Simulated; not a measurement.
# Ca₂CoSi₂O₇: which moments are parallel?

Ca₂CoSi₂O₇ (space group P4̄2₁m, No. 113). Collinear spins, PBEsol+U. Red arrows stand for moments up, blue ones for moments down; the arrows' direction in space is only a way to draw them. Other atoms are drawn small. Thin lines mark a cell that repeats in the calculation.

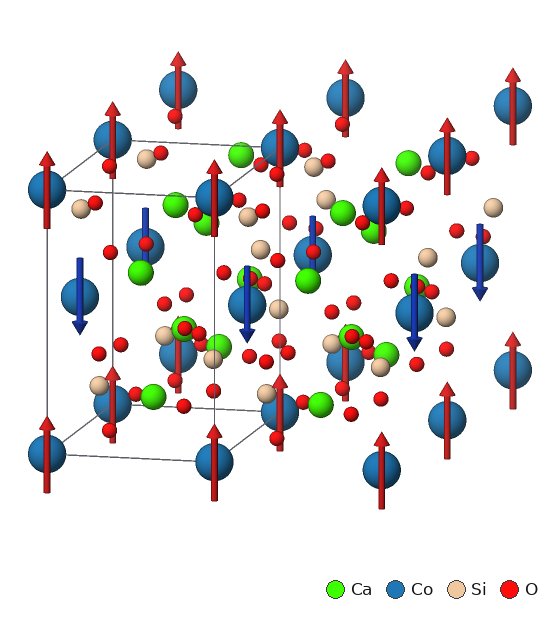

The Co atoms carry 2.43 μB each, as the program attributes them to the atoms. Counted once each, as many moments point up as down, so the order is antiferromagnetic; the picture shows some atoms more than once. Seen from any one Co atom, both Co at 5.03 Å are parallel; all four Co at 5.55 Å are antiparallel. Whether this order is the lowest in energy takes runs of other orders to tell.

Run time: 2.8 s on 1 × NVIDIA GB200 (shared by up to 2 runs) with 32 threads of Arm Neoverse V2, shared host (SCF, PBEsol+U, spin-polarised, Ca2CoSi2O7, 24 atoms, k-mesh 4×4×6, cutoff 420 eV).
